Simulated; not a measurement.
# Sn on the Li site in LiF: how the atoms around it move

Sn on the Li site in LiF, a crystal with space group Fm3̄m: charge state +1, in a supercell of 54 atoms. The atoms were relaxed with PBEsol.

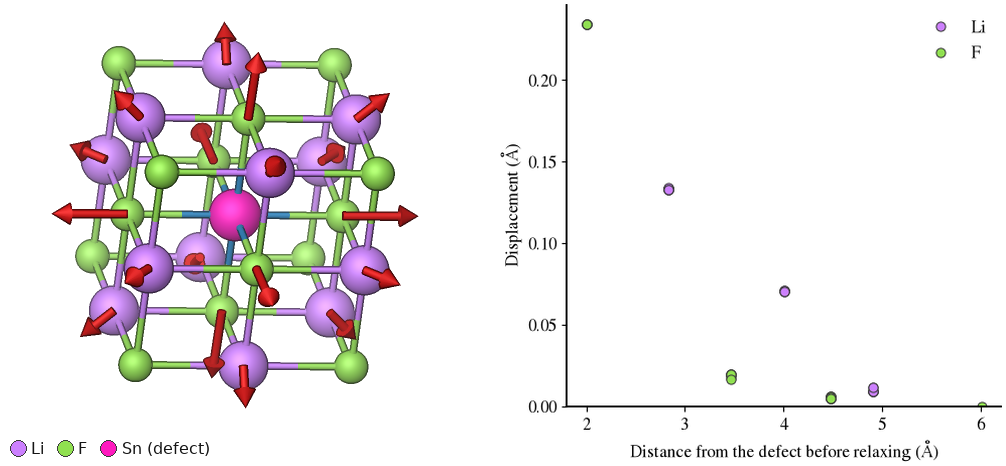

Left: the surroundings of the defect before relaxing, with arrows 6 times as long as the displacements. Right: how far each other atom moves.

The nearest neighbours of the Sn atom are six F. Their distance from it grows from 2.00 to 2.24 Å on average. The largest displacement of another atom is 0.23 Å; beyond 4.2 Å, half the shortest distance between a defect and its periodic image, no atom moves by more than 0.02 Å.

The run (relaxation of atoms, PBEsol, Li26SnF27, 54 atoms, charge +1, k-mesh 1×1×1, cutoff 420 eV) took 20 s on 4 threads of Arm Neoverse V1, shared host.
